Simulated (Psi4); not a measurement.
**NF3 (SMILES FN(F)F): revPBE/cc-pVTZ**

What is the vertical ionisation energy of NF3 at revPBE/cc-pVTZ? 

Program for the calculation: Psi4 1.11.

**Experimental background.**

NIST CCCBDB quotes, for the gas: dipole moment 0.23 D.

The runs below are set against these values where they give the same quantity.

## Step 1: The molecule

NF3: 4 atoms, total charge 0, spin state singlet. SMILES: `FN(F)F`. The coordinates come from a PBE0-D4/def2-TZVP relaxation.

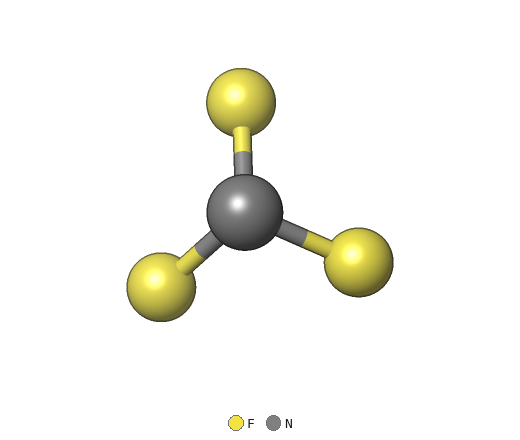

Viewed from a chosen angle; fluorine yellow, nitrogen grey.

## Step 2: A single-point energy at revPBE/cc-pVTZ

calc.inp

```
memory 2.2 GB

molecule {
  0 1
  F
  N 1 1.36045
  F 2 1.36047 1 102.12203
  F 2 1.360435 1 102.12067 3 105.41318
  symmetry c1
  no_reorient
  no_com
}

set {
  puream true
  e_convergence 1e-09
  d_convergence 1e-08
  scf_type pk
  dft_radial_points 99
  dft_spherical_points 590
}

e_tot, wfn = energy('revpbe/cc-pVTZ', return_wfn=True)
oeprop(wfn, 'MAYER_INDICES', 'MULLIKEN_CHARGES', 'WIBERG_LOWDIN_INDICES', title='REVPBE')
```

Started as:

```console
$ psi4 -i calc.inp -o calc.out -n 1
```

calc.out:

```text
Psi4 1.11 release

   => Loading Basis Set <=

    Name: CC-PVTZ
    Role: ORBITAL
    Keyword: BASIS

         ---------------------------------------------------------
                                   SCF
                              RKS Reference
                        1 Threads,   2098 MiB Core
         ---------------------------------------------------------

  ==> Geometry <==

    Molecular point group: c1
    Full point group: C1

    Geometry (in Angstrom), charge = 0, multiplicity = 1:

       Center              X                  Y                   Z               Mass
    ------------   -----------------  -----------------  -----------------  -----------------
         F           -0.343121948086     0.261333857811    -1.149293301846    18.998403162730
         N           -0.343121948086     0.261333857811     0.211156698154    14.003074004430
         F           -0.343121948086    -1.068801153486     0.496847917169    18.998403162730
         F            0.939147363397     0.614847035990     0.496808995374    18.998403162730

  Running in c1 symmetry.

  Rotational constants: A =      0.36200  B =      0.36198  C =      0.19811 [cm^-1]
  Rotational constants: A =  10852.55273  B =  10852.01475  C =   5939.18207 [MHz]
  Nuclear repulsion =  134.276060384966172

  Charge       = 0
  Multiplicity = 1
  Electrons    = 34
  Nalpha       = 17
  Nbeta        = 17

  ==> Algorithm <==

  SCF Algorithm Type is PK.
  DIIS enabled.
  MOM disabled.
  Fractional occupation disabled.
  Guess Type is SAD.
  Energy threshold   = 1.00e-09
  Density threshold  = 1.00e-08
  Integral threshold = 1.00e-12

  ==> Primary Basis <==

  Basis Set: CC-PVTZ
    Blend: CC-PVTZ
    Number of shells: 40
    Number of basis functions: 120
    Number of Cartesian functions: 140
    Spherical Harmonics?: true
    Max angular momentum: 3

  ==> DFT Potential <==

   => LibXC <=

    Version 7.1.2

   => Composite Functional: REVPBE <=

    revPBE GGA Exchange-Correlation Functional

    Deriv               =              1
    GGA                 =           TRUE
    Meta                =          FALSE

    Exchange Hybrid     =          FALSE
    MP2 Hybrid          =          FALSE

   => Exchange Functionals <=

    1.0000   XC_GGA_X_PBE_R

   => Correlation Functionals <=

    1.0000     XC_GGA_C_PBE

   => LibXC Density Thresholds  <==

    XC_GGA_C_PBE:  1.00E-12
    XC_GGA_X_PBE_R:  1.00E-15

   => Molecular Quadrature <=

    Radial Scheme          =       TREUTLER
    Pruning Scheme         =           NONE
    Nuclear Scheme         =       TREUTLER

    Blocking Scheme        =         OCTREE
    BS radius alpha        =              1
    Pruning alpha          =              1
    Radial Points          =             99
    Spherical Points       =            590
    Total Points           =         223950
    Total Blocks           =           1678
    Max Points             =            256
    Max Functions          =            120
    Weights Tolerance      =       1.00E-15

  ==> Integral Setup <==

  Using in-core PK algorithm.
   Calculation information:
      Number of atoms:                   4
      Number of AO shells:              40
      Number of primitives:            104
      Number of atomic orbitals:       140
      Number of basis functions:       120

      Integral cutoff                 1.00e-12
      Number of threads:                 1

  Performing in-core PK
  Using 52714860 doubles for integral storage.
  We computed 332549 shell quartets total.
  Whereas there are 336610 unique shell quartets.

  ==> DiskJK: Disk-Based J/K Matrices <==

    J tasked:                  Yes
    K tasked:                   No
    wK tasked:                  No
    Memory [MiB]:             1416
    Schwarz Cutoff:          1E-12

  Cached 20.0% of DFT collocation blocks in 0.121 [GiB].

  Minimum eigenvalue in the overlap matrix is 3.7808573744E-03.
  Reciprocal condition number of the overlap matrix is 8.6275461241E-04.
    Using symmetric orthogonalization.

  ==> Pre-Iterations <==

  SCF Guess: Superposition of Atomic Densities via on-the-fly atomic UHF (no occupation information).

   -------------------------
    Irrep   Nso     Nmo
   -------------------------
     A        120     120
   -------------------------
    Total     120     120
   -------------------------

  ==> Iterations <==

                        Total Energy        Delta E     RMS |[F,P]|

   @RKS iter SAD:  -353.93855843191250   -3.53939e+02   0.00000e+00
   @RKS iter   1:  -354.07251278842614   -1.33954e-01   3.76622e-03 DIIS/ADIIS
   @RKS iter   2:  -353.93869869147704    1.33814e-01   6.77893e-03 DIIS/ADIIS
   @RKS iter   3:  -354.11386128573901   -1.75163e-01   1.30024e-03 DIIS/ADIIS
   @RKS iter   4:  -354.12307850582340   -9.21722e-03   1.94273e-04 DIIS/ADIIS
   @RKS iter   5:  -354.12327076463623   -1.92259e-04   3.45320e-05 DIIS
   @RKS iter   6:  -354.12327531784405   -4.55321e-06   3.88262e-06 DIIS
   @RKS iter   7:  -354.12327538328032   -6.54363e-08   5.66979e-07 DIIS
   @RKS iter   8:  -354.12327538292288    3.57431e-10   6.12286e-07 DIIS
   @RKS iter   9:  -354.12327538459476   -1.67188e-09   4.11015e-08 DIIS
   @RKS iter  10:  -354.12327538460153   -6.76437e-12   3.01237e-09 DIIS
  Energy and wave function converged.

  ==> Post-Iterations <==

   Electrons on quadrature grid:
      Ntotal   =   33.9999996984 ; deviation = -3.016e-07

    Orbital Energies [Eh]
    ---------------------

    Doubly Occupied:

       1A    -24.336180     2A    -24.336175     3A    -24.336167
       4A    -14.271963     5A     -1.277795     6A     -1.146645
       7A     -1.146636     8A     -0.748651     9A     -0.575741
      10A     -0.575737    11A     -0.515562    12A     -0.425729
      13A     -0.425724    14A     -0.381226    15A     -0.381222
      16A     -0.364587    17A     -0.295387

    Virtual:

      18A     -0.011194    19A     -0.011185    20A     -0.007720
      21A      0.368451    22A      0.368452    23A      0.385882
      24A      0.432696    25A      0.635366    26A      0.635371
      27A      0.643151    28A      0.646266    29A      0.646268
      30A      0.797355    31A      0.834735    32A      0.839415
      33A      0.839415    34A      0.987602    35A      0.987604
      36A      1.011576    37A      1.339275    38A      1.339293
      39A      1.475926    40A      1.475928    41A      1.745412
      42A      1.818289    43A      1.859414    44A      1.859421
      45A      1.915917    46A      1.944226    47A      1.944237
      48A      2.021997    49A      2.022012    50A      2.078499
      51A      2.270455    52A      2.311052    53A      2.311074
      54A      2.492090    55A      2.492094    56A      2.519505
      57A      3.033394    58A      3.319470    59A      3.319492
      60A      3.743953    61A      3.768439    62A      3.768451
      63A      3.897513    64A      3.954647    65A      3.954658
      66A      3.965637    67A      4.337319    68A      4.337319
      69A      4.369683    70A      4.421542    71A      4.421549
      72A      4.599854    73A      4.666326    74A      4.747872
      75A      4.747883    76A      4.855557    77A      4.855580
      78A      4.890048    79A      5.771009    80A      5.771040
      81A      6.345622    82A      6.643061    83A      6.662920
      84A      6.662926    85A      6.676148    86A      6.676637
      87A      6.676644    88A      6.678718    89A      6.678725
      90A      6.679416    91A      6.749222    92A      6.749226
      93A      6.847026    94A      6.967364    95A      6.982780
      96A      6.982795    97A      7.173357    98A      7.173368
      99A      7.206628   100A      7.470121   101A      7.470146
     102A      7.884778   103A      8.064418   104A      8.064425
     105A      8.073551   106A      8.073912   107A      8.073917
     108A      8.112630   109A      8.427946   110A      8.447090
     111A      8.447105   112A      8.597403   113A      8.646409
     114A      8.646422   115A      9.019271   116A      9.019289
     117A      9.870047   118A     10.585173   119A     10.585270
     120A     11.549528

    Final Occupation by Irrep:
              A
    DOCC [    17 ]
    NA   [    17 ]
    NB   [    17 ]

  @RKS Final Energy:  -354.12327538460153

   => Energetics <=

    Nuclear Repulsion Energy =            134.2760603849661720
    One-Electron Energy =                -758.3753250116188838
    Two-Electron Energy =                 308.0084542695079790
    DFT Exchange-Correlation Energy =     -38.0324650274568157
    Empirical Dispersion Energy =           0.0000000000000000
    VV10 Nonlocal Energy =                  0.0000000000000000
    Total Energy =                       -354.1232753846015271

Computation Completed

Properties will be evaluated at   0.000000,   0.000000,   0.000000 [a0]

Properties computed using the SCF density matrix

 Multipole Moments:

 ------------------------------------------------------------------------------------
     Multipole            Electronic (a.u.)      Nuclear  (a.u.)        Total (a.u.)
 ------------------------------------------------------------------------------------

 L = 1.  Multiply by 2.5417464519 to convert [e a0] to [Debye]
 Dipole X            :          0.2290854           -0.2375810           -0.0084955
 Dipole Y            :         -0.1744075            0.1809501            0.0065426
 Dipole Z            :         -0.1409675            0.1462069            0.0052395
 Magnitude           :                                                    0.0119345

 ------------------------------------------------------------------------------------

	total time  =         11 seconds =       0.18 minutes

Properties will be evaluated at   0.000000,   0.000000,   0.000000 [a0]

Properties computed using the REVPBE density matrix

  Mulliken Charges: (a.u.)
   Center  Symbol    Alpha    Beta     Spin     Total
       1     F     4.54664  4.54664  0.00000 -0.09327
       2     N     3.36009  3.36009  0.00000  0.27983
       3     F     4.54664  4.54664  0.00000 -0.09329
       4     F     4.54663  4.54663  0.00000 -0.09326

   Total alpha = 17.00000, Total beta = 17.00000, Total charge =  0.00000

  Mayer Bond Indices:

  Irrep: 1 Size: 4 x 4

                 1                   2                   3                   4

    1     0.00000000000000     1.06072800011974     0.03624084872004     0.03623694068192
    2     1.06072800011974     0.00000000000000     1.06070656792887     1.06074186721631
    3     0.03624084872004     1.06070656792887     0.00000000000000     0.03623695828749
    4     0.03623694068192     1.06074186721631     0.03623695828749     0.00000000000000

  Atomic Valences:

 #  #
 Irrep: 1
      1:    1.133205789521694
      2:    3.182176435264918
      3:    1.133184374936401
      4:    1.133215766185716

  Wiberg Bond Indices using Orthogonal Lowdin Orbitals:

  Irrep: 1 Size: 4 x 4

                 1                   2                   3                   4

    1     0.00000000000000     1.65698557636493     0.11957540836258     0.11958261253768
    2     1.65698557636493     0.00000000000000     1.65693607795208     1.65701667533627
    3     0.11957540836258     1.65693607795208     0.00000000000000     0.11958040582375
    4     0.11958261253768     1.65701667533627     0.11958040582375     0.00000000000000

  Atomic Valences:

 #  #
 Irrep: 1
      1:    1.896143597265183
      2:    4.970938329653288
      3:    1.896091892138414
      4:    1.896179693697699

    Psi4 run time: 0:00:10.40
```

Wall time 11 s (1 thread of Intel Xeon 6975P-C (Granite Rapids), shared host); peak memory 0.76 GiB.

[end of part 1 of 2]
